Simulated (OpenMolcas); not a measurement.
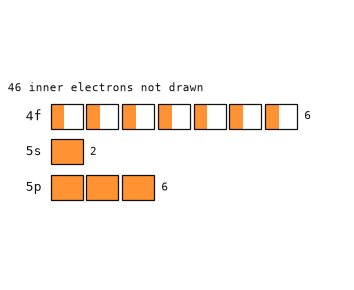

*The outer shells of the leading configuration of the lowest level: a box for each of the 2l + 1 orbitals, shaded by the share of the shell that is filled, with the electron count at the right.*

## Sm²⁺: multiconfigurational calculation (part 1 of 2)

System: Sm²⁺, among 8 point charges of −1 e at 2.71 Å, cube (Oh), whose field is part of the energies.
Method: state-averaged CASSCF, active space 6 electrons in the shell 4f, basis ANO-RCC-VTZP, DKH2 scalar Hamiltonian, spin-orbit coupling by RASSI with atomic mean-field integrals (OpenMolcas).

## Key numbers

- outcome: converged
- energy of the lowest spin-free term: −10421.00632 hartree
- energy of the lowest spin-orbit level: −10421.01919 hartree
- largest spread among components of a term: 0.5 cm⁻¹
- hardware: 1 thread of Intel Xeon (Emerald Rapids), 12 GiB of memory available, shared host
- wall time: 98 s

## Remarks

Without dynamic correlation the splittings between terms come out too large, often by 20 to 50 %. Limits: high states of lower spin left out of the spin-orbit mixing; point charges have no covalency; spin-free states above about 43,000 cm⁻¹ are left out of the spin-orbit step.

## Input file
```
&GATEWAY
Coord
1

Sm 0.0 0.0 0.0
Basis=ANO-RCC-VTZP
Group=XYZ
NoMove
AngMom=0.0 0.0 0.0
AMFI
XField
4 Angstrom 0
1.564619 1.564619 1.564619 -1.000000
1.564619 1.564619 -1.564619 -1.000000
1.564619 -1.564619 1.564619 -1.000000
1.564619 -1.564619 -1.564619 -1.000000
&SEWARD
&RASSCF
FileOrb=start.orb
Symmetry=1
Spin=7
nActEl=6 0 0
Inactive=15 12
Ras2=0 7
CIRoot=7 7 1
SDav=7
CIMx=300
Iter=120 100
PrWF=0.3
OrbListing=Nothing
MaxOrb=0
>>> COPY $Project.JobIph JOB001
&RASSCF
FileOrb=start.orb
Symmetry=1
Spin=5
nActEl=6 0 0
Inactive=15 12
Ras2=0 7
CIRoot=140 140 1
SDav=140
CIMx=300
Iter=120 100
PrWF=0.3
OrbListing=Nothing
MaxOrb=0
CIOnly
>>> COPY $Project.JobIph JOB002
&RASSCF
FileOrb=start.orb
Symmetry=1
Spin=3
nActEl=6 0 0
Inactive=15 12
Ras2=0 7
CIRoot=162 162 1
SDav=588
CIMx=300
Iter=120 100
PrWF=0.3
OrbListing=Nothing
MaxOrb=0
CIOnly
>>> COPY $Project.JobIph JOB003
&RASSCF
FileOrb=start.orb
Symmetry=1
Spin=1
nActEl=6 0 0
Inactive=15 12
Ras2=0 7
CIRoot=162 162 1
SDav=490
CIMx=300
Iter=120 100
PrWF=0.3
OrbListing=Nothing
MaxOrb=0
CIOnly
>>> COPY $Project.JobIph JOB004
&RASSI
NrOfJobIphs=3 7 86 75
1 2 3 4 5 6 7
1 2 3 4 5 6 7 8 9 10 11 12 13 14 15 16 17 18 19 20 21 22 23 24 25 26 27
28 29 30 31 32 33 34 35 36 37 38 39 40 41 42 43 44 45 46 47 48 49 50 51
52 53 54 55 56 57 58 59 60 61 62 63 64 65 66 67 68 69 70 71 72 73 74 75
76 77 78 79 80 81 82 83 84 85 86
1 2 3 4 5 6 7 8 9 10 11 12 13 14 15 16 17 18 19 20 21 22 23 24 25 26 27
28 29 30 31 32 33 34 35 36 37 38 39 40 41 42 43 44 45 46 47 48 49 50 51
52 53 54 55 56 57 58 59 60 61 62 63 64 65 66 67 68 69 70 71 72 73 74 75
IphNames
JOB001
JOB002
JOB003
EJob
SpinOrbit
DIPRint=1.0
SOCoupling=1000.0
Subsets=2
Property=9
'ANGMOM' 1 'ANGMOM' 2 'ANGMOM' 3 'MLTPL  1' 1 'MLTPL  1' 2 'MLTPL  1' 3
'AMFI' 1 'AMFI' 2 'AMFI' 3
SOProperty=3
'ANGMOM' 1 'ANGMOM' 2 'ANGMOM' 3
```

The file start.orb holds starting orbitals from an earlier step. A driver script formed the levels outside the program, from RASSI's spin-orbit matrix and the active-space energies, averaged over the components of each term or state.

Command:
```bash
OMP_NUM_THREADS=1 MOLCAS_MEM=2252 MOLCAS_PROJECT=a pymolcas a.inp > a.log  # once for each step of the input, in one work folder
```

## The program's output (extracts)
```
--- SEWARD ---
Basis set label: SM.ANO-RCC...8S7P5D3F2G1H.

      Electronic valence basis set:
      ------------------
      Associated Effective Charge  62.000000 au
      Associated Actual Charge     62.000000 au
      Nuclear Model: Point charge

      Shell  nPrim  nBasis  Cartesian Spherical Contaminant
         s      25       8        X
         p      22       7        X
         d      15       5                 X
         f      11       3                 X
         g       4       2                 X
         h       2       1                 X
                  Relativistic Douglas-Kroll-Hess integrals:
                    - DKH order of Hamiltonian: 2
                    - DKH order of Properties : 0
                  Atomic mean-field integrals
--- RASSCF ---
Wave function specifications:
      -----------------------------

      Number of closed shell electrons          54
      Number of electrons in active shells       6
      Max number of holes in RAS1 space          0
      Max nr of electrons in RAS3 space          0
      Number of inactive orbitals               27
      Number of active orbitals                  7
      Number of secondary orbitals              70
      Spin quantum number                      3.0
      State symmetry                             1
Orbital specifications:
      -----------------------

      Symmetry species                           1   2
                                                ag  au
      Frozen orbitals                            0   0
      Inactive orbitals                         15  12
      Active orbitals                            0   7
      RAS1 orbitals                              0   0
      RAS2 orbitals                              0   7
      RAS3 orbitals                              0   0
      Secondary orbitals                        36  34
      Deleted orbitals                           0   0
      Number of basis functions                 51  53
      Number of CSFs                             7
      Number of root(s) required                 7
      Iter CI   SX   CI       RASSCF       Energy    max ROT     max BLB   max BLB  Level Ln srch  Step   QN
          iter iter root      energy       change     param      element    value   shift minimum  type update
 Nr of preliminary CI iterations:   1
      Total energies have been shifted. Add               -10000.00 au
        1   1   14    0  -420.99688193    0.00E+00  -2.96E-02   15  18 1 -6.86E-02*  0.54   0.00    SX    NO
        2   1   13    0  -421.00150385   -4.62E-03*  1.79E-02   14  28 1 -4.07E-02*  0.43   0.00    SX    NO
        3   1   13    0  -421.00302495   -1.52E-03* -1.50E-02   13  27 1  3.10E-02*  0.51   0.00    SX    NO
        4   1   13    0  -421.00399719   -9.72E-04* -1.09E-02   12  26 1 -2.40E-02*  0.45   0.00    SX    NO
        5   1   13    0  -421.00447654   -4.79E-04* -4.68E-03   12  26 1  1.83E-02*  0.50   0.56    LS   YES
        6   1   11    0  -421.00522666   -7.50E-04* -3.00E-04   10  20 2  6.81E-04*  0.48   1.03    QN   YES
        7   1    9    0  -421.00522920   -2.54E-06*  1.85E-04   10  20 2  4.02E-04*  0.48   1.40    QN   YES
        8   1    8    0  -421.00522959   -3.90E-07*  1.98E-05   10  20 2  5.26E-05   0.48   1.07    QN   YES
        9   1    6    0  -421.00522959   -5.80E-09   2.56E-06   15  16 1 -4.77E-06   0.48   1.12    QN   YES
      Convergence after  9 iterations
       10   1    6    0  -421.00522959   -1.78E-10   2.56E-06   12  25 2  1.77E-06   0.48   1.12    QN   YES
      Natural orbitals and occupation numbers for root  1
      sym 2:   1.000000  -0.000000   1.000000   1.000000   1.000000   1.000000   1.000000
      Natural orbitals and occupation numbers for root  2
      sym 2:   1.000000   1.000000   1.000000   1.000000   1.000000   0.000000   1.000000
      Natural orbitals and occupation numbers for root  3
      sym 2:   0.000000   1.000000   1.000000   1.000000   1.000000   1.000000   1.000000
::    RASSCF root number  1 Total energy: -10421.00632207
::    RASSCF root number  2 Total energy: -10421.00527224
::    RASSCF root number  3 Total energy: -10421.00527224
::    RASSCF root number  4 Total energy: -10421.00527224
::    RASSCF root number  5 Total energy: -10421.00482278
::    RASSCF root number  6 Total energy: -10421.00482278
::    RASSCF root number  7 Total energy: -10421.00482278
--- RASSCF ---
Wave function specifications:
      -----------------------------

      Number of closed shell electrons          54
      Number of electrons in active shells       6
      Max number of holes in RAS1 space          0
      Max nr of electrons in RAS3 space          0
      Number of inactive orbitals               27
      Number of active orbitals                  7
      Number of secondary orbitals              70
      Spin quantum number                      2.0
      State symmetry                             1
Orbital specifications:
      -----------------------

      Symmetry species                           1   2
                                                ag  au
      Frozen orbitals                            0   0
      Inactive orbitals                         15  12
      Active orbitals                            0   7
      RAS1 orbitals                              0   0
      RAS2 orbitals                              0   7
      RAS3 orbitals                              0   0
      Secondary orbitals                        36  34
      Deleted orbitals                           0   0
      Number of basis functions                 51  53
      Number of CSFs                           140
      Number of root(s) required               140
      Iter CI   SX   CI       RASSCF       Energy    max ROT     max BLB   max BLB  Level Ln srch  Step   QN
          iter iter root      energy       change     param      element    value   shift minimum  type update
 Nr of preliminary CI iterations:   1
        1   1    0    0-10420.80541029    0.00E+00   0.00E+00   16  32 2 -1.83E-02*  0.00   0.00    SX    NO
      Natural orbitals and occupation numbers for root  1
      sym 2:   0.951980   0.799899   0.820907   0.831298   0.817083   0.951892   0.826940
      Natural orbitals and occupation numbers for root  2
      sym 2:   0.782955   0.799899   0.914715   0.925344   0.910671   0.883152   0.783263
      Natural orbitals and occupation numbers for root  3
      sym 2:   0.858598   0.941354   0.946298   0.783387   0.799453   0.850278   0.820633
::    RASSCF root number  1 Total energy: -10420.90694590
::    RASSCF root number  2 Total energy: -10420.90694590
::    RASSCF root number  3 Total energy: -10420.90667637
::    RASSCF root number  4 Total energy: -10420.90667637
::    RASSCF root number  5 Total energy: -10420.90667637
::    RASSCF root number  6 Total energy: -10420.89307511
::    RASSCF root number  7 Total energy: -10420.89306306
::    RASSCF root number  8 Total energy: -10420.89306306
::    RASSCF root number  9 Total energy: -10420.89306306
::    RASSCF root number 10 Total energy: -10420.89305675
::    RASSCF root number 11 Total energy: -10420.89305675
::    RASSCF root number 12 Total energy: -10420.89214914
::    RASSCF root number 13 Total energy: -10420.89214914
::    RASSCF root number 14 Total energy: -10420.89214914
::    RASSCF root number 15 Total energy: -10420.89201601
::    RASSCF root number 16 Total energy: -10420.89201601
::    RASSCF root number 17 Total energy: -10420.89201601
::    RASSCF root number 18 Total energy: -10420.89173378
::    RASSCF root number 19 Total energy: -10420.89173378
::    RASSCF root number 20 Total energy: -10420.89167612
::    RASSCF root number 21 Total energy: -10420.89167612
::    RASSCF root number 22 Total energy: -10420.89167612
::    RASSCF root number 23 Total energy: -10420.88755298
::    RASSCF root number 24 Total energy: -10420.88755298
::    RASSCF root number 25 Total energy: -10420.88755298
::    RASSCF root number 26 Total energy: -10420.88724449
::    RASSCF root number 27 Total energy: -10420.88724449
::    RASSCF root number 28 Total energy: -10420.88701714
::    RASSCF root number 29 Total energy: -10420.88701714
::    RASSCF root number 30 Total energy: -10420.88701714
--- RASSCF ---
Wave function specifications:
      -----------------------------

      Number of closed shell electrons          54
      Number of electrons in active shells       6
      Max number of holes in RAS1 space          0
      Max nr of electrons in RAS3 space          0
      Number of inactive orbitals               27
      Number of active orbitals                  7
      Number of secondary orbitals              70
      Spin quantum number                      1.0
      State symmetry                             1
Orbital specifications:
      -----------------------

      Symmetry species                           1   2
                                                ag  au
      Frozen orbitals                            0   0
      Inactive orbitals                         15  12
      Active orbitals                            0   7
      RAS1 orbitals                              0   0
      RAS2 orbitals                              0   7
      RAS3 orbitals                              0   0
      Secondary orbitals                        36  34
      Deleted orbitals                           0   0
      Number of basis functions                 51  53
      Number of CSFs                           588
      Number of root(s) required               162
      Iter CI   SX   CI       RASSCF       Energy    max ROT     max BLB   max BLB  Level Ln srch  Step   QN
          iter iter root      energy       change     param      element    value   shift minimum  type update
 Nr of preliminary CI iterations:   1
        1   1    0    0-10420.79914333    0.00E+00   0.00E+00   16  32 2 -1.96E-02*  0.00   0.00    SX    NO
      Natural orbitals and occupation numbers for root  1
      sym 2:   0.877614   0.816850   0.854713   0.842262   0.854234   0.876221   0.878107
      Natural orbitals and occupation numbers for root  2
      sym 2:   0.877614   0.816850   0.842262   0.854234   0.854713   0.878107   0.876220
      Natural orbitals and occupation numbers for root  3
      sym 2:   0.876651   0.816923   0.841916   0.854503   0.854503   0.877753   0.877751
::    RASSCF root number  1 Total energy: -10420.82350956
::    RASSCF root number  2 Total energy: -10420.82350956
::    RASSCF root number  3 Total energy: -10420.82350956
::    RASSCF root number  4 Total energy: -10420.81856360
::    RASSCF root number  5 Total energy: -10420.81856360
::    RASSCF root number  6 Total energy: -10420.81856360
::    RASSCF root number  7 Total energy: -10420.81851323
::    RASSCF root number  8 Total energy: -10420.81851323
::    RASSCF root number  9 Total energy: -10420.81848784
::    RASSCF root number 10 Total energy: -10420.81848784
::    RASSCF root number 11 Total energy: -10420.81848784
::    RASSCF root number 12 Total energy: -10420.81846512
::    RASSCF root number 13 Total energy: -10420.81844373
::    RASSCF root number 14 Total energy: -10420.81844373
::    RASSCF root number 15 Total energy: -10420.81844373
::    RASSCF root number 16 Total energy: -10420.81821314
::    RASSCF root number 17 Total energy: -10420.81821314
::    RASSCF root number 18 Total energy: -10420.81821314
::    RASSCF root number 19 Total energy: -10420.81820140
::    RASSCF root number 20 Total energy: -10420.81820140
::    RASSCF root number 21 Total energy: -10420.81795558
::    RASSCF root number 22 Total energy: -10420.81795558
::    RASSCF root number 23 Total energy: -10420.81795558
::    RASSCF root number 24 Total energy: -10420.81794829
::    RASSCF root number 25 Total energy: -10420.81794829
::    RASSCF root number 26 Total energy: -10420.81794829
::    RASSCF root number 27 Total energy: -10420.81481580
::    RASSCF root number 28 Total energy: -10420.81481580
::    RASSCF root number 29 Total energy: -10420.81481580
::    RASSCF root number 30 Total energy: -10420.81476248
--- RASSCF ---
Wave function specifications:
      -----------------------------

      Number of closed shell electrons          54
      Number of electrons in active shells       6
      Max number of holes in RAS1 space          0
      Max nr of electrons in RAS3 space          0
      Number of inactive orbitals               27
      Number of active orbitals                  7
      Number of secondary orbitals              70
      Spin quantum number                      0.0
      State symmetry                             1
Orbital specifications:
      -----------------------

      Symmetry species                           1   2
                                                ag  au
      Frozen orbitals                            0   0
      Inactive orbitals                         15  12
      Active orbitals                            0   7
      RAS1 orbitals                              0   0
      RAS2 orbitals                              0   7
      RAS3 orbitals                              0   0
      Secondary orbitals                        36  34
      Deleted orbitals                           0   0
      Number of basis functions                 51  53
      Number of CSFs                           490
      Number of root(s) required               162
      Iter CI   SX   CI       RASSCF       Energy    max ROT     max BLB   max BLB  Level Ln srch  Step   QN
          iter iter root      energy       change     param      element    value   shift minimum  type update
 Nr of preliminary CI iterations:   1
        1   1    0    0-10420.75208436    0.00E+00   0.00E+00   16  32 2 -2.39E-02*  0.00   0.00    SX    NO
      Natural orbitals and occupation numbers for root  1
      sym 2:   0.876549   0.820053   0.850100   0.850100   0.850100   0.876549   0.876549
      Natural orbitals and occupation numbers for root  2
      sym 2:   0.981626   0.422241   0.877627   0.877627   0.877627   0.981626   0.981626
      Natural orbitals and occupation numbers for root  3
      sym 2:   1.021174   0.259340   1.039324   0.775149   0.937515   0.978136   0.989363
::    RASSCF root number  1 Total energy: -10420.78584884
::    RASSCF root number  2 Total energy: -10420.78220700
::    RASSCF root number  3 Total energy: -10420.78220041
::    RASSCF root number  4 Total energy: -10420.78220041
::    RASSCF root number  5 Total energy: -10420.78220041
::    RASSCF root number  6 Total energy: -10420.78219436
::    RASSCF root number  7 Total energy: -10420.78219436
::    RASSCF root number  8 Total energy: -10420.78219436
::    RASSCF root number  9 Total energy: -10420.78218894
::    RASSCF root number 10 Total energy: -10420.78163759
::    RASSCF root number 11 Total energy: -10420.78163759
::    RASSCF root number 12 Total energy: -10420.78163759
::    RASSCF root number 13 Total energy: -10420.78161206
::    RASSCF root number 14 Total energy: -10420.78161206
::    RASSCF root number 15 Total energy: -10420.78154471
::    RASSCF root number 16 Total energy: -10420.78154471
::    RASSCF root number 17 Total energy: -10420.78154471
::    RASSCF root number 18 Total energy: -10420.78141376
::    RASSCF root number 19 Total energy: -10420.78141376
::    RASSCF root number 20 Total energy: -10420.78141376
::    RASSCF root number 21 Total energy: -10420.78128968
::    RASSCF root number 22 Total energy: -10420.78128968
::    RASSCF root number 23 Total energy: -10420.78127538
::    RASSCF root number 24 Total energy: -10420.78127538
::    RASSCF root number 25 Total energy: -10420.78127538
::    RASSCF root number 26 Total energy: -10420.78125486
::    RASSCF root number 27 Total energy: -10420.77672176
::    RASSCF root number 28 Total energy: -10420.77672176
::    RASSCF root number 29 Total energy: -10420.77672176
::    RASSCF root number 30 Total energy: -10420.77670648
```

(Continued in part 2.)
